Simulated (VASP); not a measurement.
# Electron bands of ZnO by r²SCAN and TB-mBJ

Zincite (ZnO) (space group P6₃mc, No. 186); a = 3.234 Å and c = 5.207 Å. The same cell and path were run with r²SCAN and TB-mBJ in VASP. Each set has its zero at its own valence-band top.

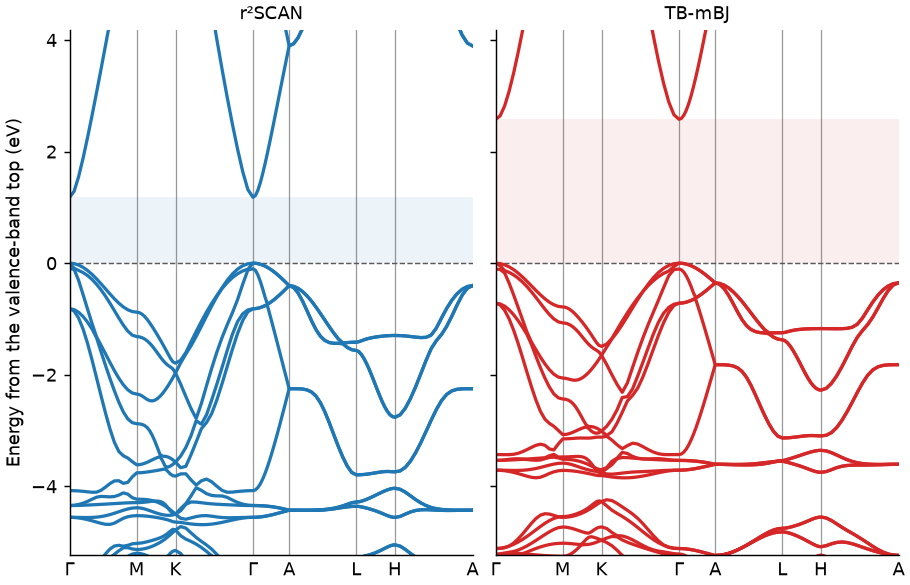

```
functional  gap on the path (eV)  smallest vertical gap (eV)  valence top  conduction bottom
    r²SCAN                  1.18                        1.18            Γ                  Γ
    TB-mBJ                  2.58                        2.58            Γ                  Γ
```

TB-mBJ gives the widest gap on this path, 2.58 eV, and r²SCAN the narrowest, 1.18 eV: 1.40 eV apart. Both band edges stay at the same points.

Values given without a source come from calculations.

Run times and hardware (VASP, SCF and bands, ZnO, 4 atoms, k-mesh 8×8×5, cutoff 520 eV), all on 4 MPI ranks of AMD EPYC 7R43 (Zen 3), shared host:

| level | wall time |
| --- | --- |
| r2SCAN+rVV10 | 3 min |
| TB-mBJ | 2.7 min |
